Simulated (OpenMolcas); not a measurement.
# Multiconfigurational calculation for Mn²⁺

System: Mn²⁺, among 4 point charges of −1.25 e at 1.69 Å, tetrahedron (Td), whose field is part of the energies.
Method: state-averaged SS-CASPT2, IPEA shift 0.25, imaginary shift 0.1 hartree, closed shells 3s 3p correlated, active space 5 electrons in the shell 3d, basis ANO-RCC-VDZP, DKH2 scalar Hamiltonian, spin-orbit coupling by RASSI with atomic mean-field integrals (OpenMolcas).

**Results in brief**

- outcome: converged; degenerate states are split by up to 217 cm⁻¹
- energy of the lowest spin-free term: −1160.06940 hartree
- energy of the lowest spin-orbit level: −1160.06947 hartree
- CASPT2 correlation energy: −0.3139 hartree
- largest spread among components of a term: 216.9 cm⁻¹
- lowest reference weight: 0.925
- hardware: 1 CPU thread, shared host
- wall time: 16 s

**Remarks**

The components of ⁴T1, which symmetry makes degenerate, are split by 217 cm⁻¹ in CASPT2, and those of 9 more by over 50 cm⁻¹. This is an artefact; the levels of such states rest on averages and are uncertain by about as much. Limits: point charges lack covalency, field too small at true ligand charges.

**Input**
```
&GATEWAY
Coord
1

Mn 0.0 0.0 0.0
Basis=ANO-RCC-VDZP
Group=NoSym
NoMove
AngMom=0.0 0.0 0.0
AMFI
XField
4 Angstrom 0
0.975722 0.975722 0.975722 -1.250000
0.975722 -0.975722 -0.975722 -1.250000
-0.975722 0.975722 -0.975722 -1.250000
-0.975722 -0.975722 0.975722 -1.250000
&SEWARD
&RASSCF
FileOrb=start.orb
Symmetry=1
Spin=6
nActEl=5 0 0
Inactive=9
Ras2=5
CIRoot=1 1 1
SDav=1
CIMx=300
Iter=120 100
PrWF=0.3
OrbListing=Nothing
MaxOrb=0
>>> COPY $Project.JobIph JOB001
&RASSCF
FileOrb=start.orb
Symmetry=1
Spin=4
nActEl=5 0 0
Inactive=9
Ras2=5
CIRoot=24 24 1
SDav=24
CIMx=300
Iter=120 100
PrWF=0.3
OrbListing=Nothing
MaxOrb=0
>>> COPY $Project.JobIph JOB002
&RASSCF
FileOrb=start.orb
Symmetry=1
Spin=2
nActEl=5 0 0
Inactive=9
Ras2=5
CIRoot=75 75 1
SDav=75
CIMx=300
Iter=120 100
PrWF=0.3
OrbListing=Nothing
MaxOrb=0
>>> COPY $Project.JobIph JOB003
&RASSI
NrOfJobIphs=3 1 24 75
1
1 2 3 4 5 6 7 8 9 10 11 12 13 14 15 16 17 18 19 20 21 22 23 24
1 2 3 4 5 6 7 8 9 10 11 12 13 14 15 16 17 18 19 20 21 22 23 24 25 26 27
28 29 30 31 32 33 34 35 36 37 38 39 40 41 42 43 44 45 46 47 48 49 50 51
52 53 54 55 56 57 58 59 60 61 62 63 64 65 66 67 68 69 70 71 72 73 74 75
IphNames
JOB001
JOB002
JOB003
EJob
SpinOrbit
DIPRint=1.0
SOCoupling=1000.0
Subsets=2
Property=9
'ANGMOM' 1 'ANGMOM' 2 'ANGMOM' 3 'MLTPL  1' 1 'MLTPL  1' 2 'MLTPL  1' 3
'AMFI' 1 'AMFI' 2 'AMFI' 3
SOProperty=3
'ANGMOM' 1 'ANGMOM' 2 'ANGMOM' 3
>>> COPY JOB001 $Project.JobIph
&CASPT2
Multistate=1 1
Frozen=5
IPEA=0.25
Imaginary=0.1
MaxIter=60
WThr=0.0 0.3 0.05
PrWF=0.5
NoMix
>>> COPY JOB002 $Project.JobIph
&CASPT2
Multistate=24 1 2 3 4 5 6 7 8 9 10 11 12 13 14 15 16 17 18 19 20 21 22
23 24
NoMult
Frozen=5
IPEA=0.25
Imaginary=0.1
MaxIter=60
WThr=0.0 0.3 0.05
PrWF=0.5
NoMix
>>> COPY JOB003 $Project.JobIph
&CASPT2
Multistate=75 1 2 3 4 5 6 7 8 9 10 11 12 13 14 15 16 17 18 19 20 21 22
23 24 25 26 27 28 29 30 31 32 33 34 35 36 37 38 39 40 41 42 43 44 45 46
47 48 49 50 51 52 53 54 55 56 57 58 59 60 61 62 63 64 65 66 67 68 69 70
71 72 73 74 75
NoMult
Frozen=5
IPEA=0.25
Imaginary=0.1
MaxIter=60
WThr=0.0 0.3 0.05
PrWF=0.5
NoMix
```

The file start.orb holds starting orbitals from an earlier step. A driver script formed the levels outside the program, from RASSI's spin-orbit matrix and the CASPT2 energies (for multi-state variants, the effective Hamiltonian), averaged over the components of each term or state. The log and the time are those of the CASPT2 step.

Command:
```bash
OMP_NUM_THREADS=1 MOLCAS_MEM=1689 MOLCAS_PROJECT=a pymolcas a.inp > a.log  # once for each step of the input, in one work folder
```

**Log (extracts)**
```
--- CASPT2 ---
Orbital specifications:
      -----------------------

      Symmetry species                           1
                                                 a
      Frozen orbitals                            5
      Inactive orbitals                          4
      Active orbitals                            5
      Secondary orbitals                        20
      Deleted orbitals                           0
      Number of basis functions                 34
Type of calculation                        SS-CASPT2
      Fock operator                              state-specific
      IPEA shift                                 0.25
      Real shift                                 0.00
      Imaginary shift                            0.10
      The input orbitals will be transformed to quasi-canonical
Reference energy:       -1159.7554573347
      E2 (Non-variational):      -0.3137107128
      Shift correction:          -0.0002274494
      E2 (Variational):          -0.3139381622
      Total energy:           -1160.0693954969
      Residual norm:              0.0000004661
      Reference weight:           0.94120
      Contributions to the CASPT2 correlation energy
      Active & Virtual Only:         -0.0718554627
      One Inactive Excited:          -0.1525759987
      Two Inactive Excited:          -0.0892792514
::    CASPT2 Root  1     Total energy:  -1160.06939550
--- CASPT2 ---
Orbital specifications:
      -----------------------

      Symmetry species                           1
                                                 a
      Frozen orbitals                            5
      Inactive orbitals                          4
      Active orbitals                            5
      Secondary orbitals                        20
      Deleted orbitals                           0
      Number of basis functions                 34
Type of calculation                        SS-CASPT2
      Fock operator                              state-specific
      IPEA shift                                 0.25
      Real shift                                 0.00
      Imaginary shift                            0.10
      The input orbitals will be transformed to quasi-canonical
Reference energy:       -1159.6172594492
      E2 (Non-variational):      -0.3269236879
      Shift correction:          -0.0004264036
      E2 (Variational):          -0.3273500914
      Total energy:           -1159.9446095406
      Residual norm:              0.0000004694
      Reference weight:           0.93631
      Contributions to the CASPT2 correlation energy
      Active & Virtual Only:         -0.0784582883
      One Inactive Excited:          -0.1578040796
      Two Inactive Excited:          -0.0906613200
Reference energy:       -1159.6172594492
      E2 (Non-variational):      -0.3275978830
      Shift correction:          -0.0004302372
      E2 (Variational):          -0.3280281202
      Total energy:           -1159.9452875693
      Residual norm:              0.0000005877
      Reference weight:           0.93590
      Contributions to the CASPT2 correlation energy
      Active & Virtual Only:         -0.0788514447
      One Inactive Excited:          -0.1579912771
      Two Inactive Excited:          -0.0907551613
::    CASPT2 Root  1     Total energy:  -1159.94460954
::    CASPT2 Root  2     Total energy:  -1159.94528757
::    CASPT2 Root  3     Total energy:  -1159.94559785
::    CASPT2 Root  4     Total energy:  -1159.94305920
::    CASPT2 Root  5     Total energy:  -1159.94304319
::    CASPT2 Root  6     Total energy:  -1159.94305694
::    CASPT2 Root  7     Total energy:  -1159.94144963
::    CASPT2 Root  8     Total energy:  -1159.94251734
::    CASPT2 Root  9     Total energy:  -1159.94248304
::    CASPT2 Root 10     Total energy:  -1159.92294775
::    CASPT2 Root 11     Total energy:  -1159.92352751
::    CASPT2 Root 12     Total energy:  -1159.92305077
::    CASPT2 Root 13     Total energy:  -1159.91769161
::    CASPT2 Root 14     Total energy:  -1159.91764273
::    CASPT2 Root 15     Total energy:  -1159.91765203
::    CASPT2 Root 16     Total energy:  -1159.91701963
::    CASPT2 Root 17     Total energy:  -1159.91703560
::    CASPT2 Root 18     Total energy:  -1159.86294422
::    CASPT2 Root 19     Total energy:  -1159.86146431
::    CASPT2 Root 20     Total energy:  -1159.86129537
::    CASPT2 Root 21     Total energy:  -1159.86149454
::    CASPT2 Root 22     Total energy:  -1159.85953784
::    CASPT2 Root 23     Total energy:  -1159.85946587
::    CASPT2 Root 24     Total energy:  -1159.85943874
--- CASPT2 ---
Orbital specifications:
      -----------------------

      Symmetry species                           1
                                                 a
      Frozen orbitals                            5
      Inactive orbitals                          4
      Active orbitals                            5
      Secondary orbitals                        20
      Deleted orbitals                           0
      Number of basis functions                 34
Type of calculation                        SS-CASPT2
      Fock operator                              state-specific
      IPEA shift                                 0.25
      Real shift                                 0.00
      Imaginary shift                            0.10
      The input orbitals will be transformed to quasi-canonical
Reference energy:       -1159.5582739421
      E2 (Non-variational):      -0.3275731708
      Shift correction:          -0.0005215796
      E2 (Variational):          -0.3280947504
      Total energy:           -1159.8863686925
      Residual norm:              0.0000005950
      Reference weight:           0.93772
      Contributions to the CASPT2 correlation energy
      Active & Virtual Only:         -0.0768717752
      One Inactive Excited:          -0.1653961351
      Two Inactive Excited:          -0.0853052604
Reference energy:       -1159.5582739421
      E2 (Non-variational):      -0.3276251074
      Shift correction:          -0.0004913817
      E2 (Variational):          -0.3281164891
      Total energy:           -1159.8863904312
      Residual norm:              0.0000007605
      Reference weight:           0.93827
      Contributions to the CASPT2 correlation energy
      Active & Virtual Only:         -0.0768937898
      One Inactive Excited:          -0.1654048090
      Two Inactive Excited:          -0.0853265085
::    CASPT2 Root  1     Total energy:  -1159.88636869
::    CASPT2 Root  2     Total energy:  -1159.88639043
::    CASPT2 Root  3     Total energy:  -1159.88633087
::    CASPT2 Root  4     Total energy:  -1159.88654763
::    CASPT2 Root  5     Total energy:  -1159.88593271
::    CASPT2 Root  6     Total energy:  -1159.88628990
::    CASPT2 Root  7     Total energy:  -1159.88640000
::    CASPT2 Root  8     Total energy:  -1159.88668037
::    CASPT2 Root  9     Total energy:  -1159.88676191
::    CASPT2 Root 10     Total energy:  -1159.88640233
::    CASPT2 Root 11     Total energy:  -1159.88444227
::    CASPT2 Root 12     Total energy:  -1159.88445503
::    CASPT2 Root 13     Total energy:  -1159.88384403
::    CASPT2 Root 14     Total energy:  -1159.87786363
::    CASPT2 Root 15     Total energy:  -1159.87839884
::    CASPT2 Root 16     Total energy:  -1159.87795980
::    CASPT2 Root 17     Total energy:  -1159.87417004
::    CASPT2 Root 18     Total energy:  -1159.87418812
::    CASPT2 Root 19     Total energy:  -1159.86818927
::    CASPT2 Root 20     Total energy:  -1159.86815093
::    CASPT2 Root 21     Total energy:  -1159.86816364
::    CASPT2 Root 22     Total energy:  -1159.86473520
::    CASPT2 Root 23     Total energy:  -1159.86256084
::    CASPT2 Root 24     Total energy:  -1159.86255874
::    CASPT2 Root 25     Total energy:  -1159.86180611
::    CASPT2 Root 26     Total energy:  -1159.84940209
::    CASPT2 Root 27     Total energy:  -1159.84945963
::    CASPT2 Root 28     Total energy:  -1159.84946643
::    CASPT2 Root 29     Total energy:  -1159.84744859
::    CASPT2 Root 30     Total energy:  -1159.84764098
```

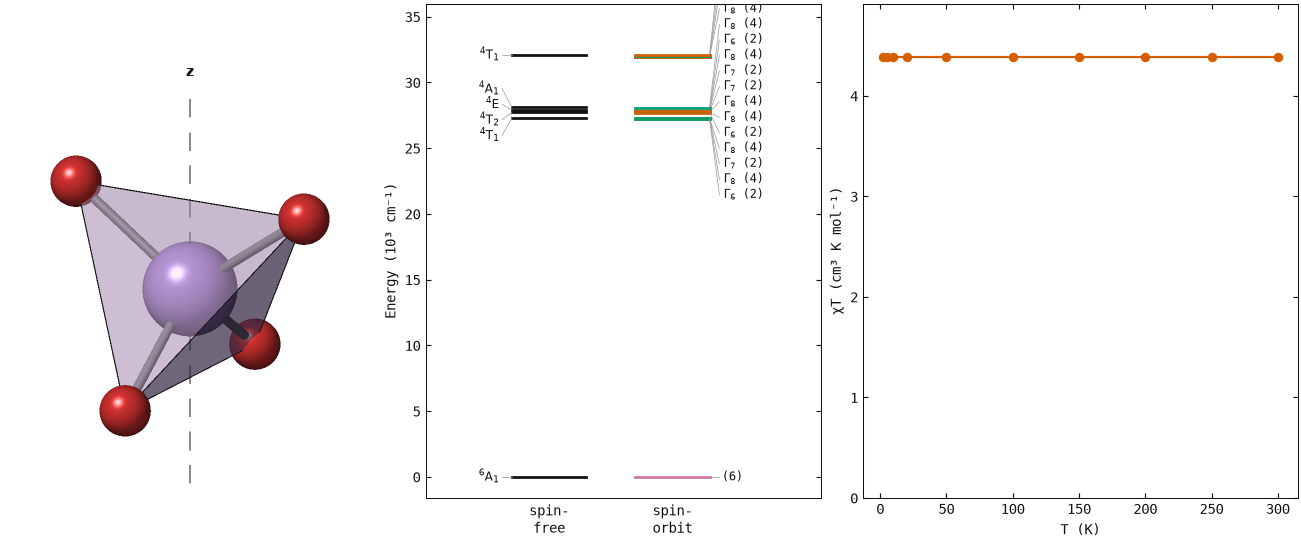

Figure 1. Mn²⁺ (3d⁵) among 4 point charges of −1.25 e at 1.69 Å, arranged as: tetrahedron (Td), with its levels and susceptibility. Labels give the representation in O, Td, D4 or D3 as the site allows (double group for half-integer spin) where it could be assigned and, in brackets, the degeneracy; spin-free states, where drawn, share the zero of the spin-orbit levels. Powder susceptibility by Van Vleck's formula. The ground level is 6-fold degenerate, 100 % from states of spin multiplicity 6. The next level lies at 27,200 cm⁻¹ (Γ₆). The lowest spin-free state is ⁶A₁, from the free-ion S term. χT is 4.39 cm³ K mol⁻¹ at 2 K and 4.39 at 300 K, an effective moment of 5.92 μB.
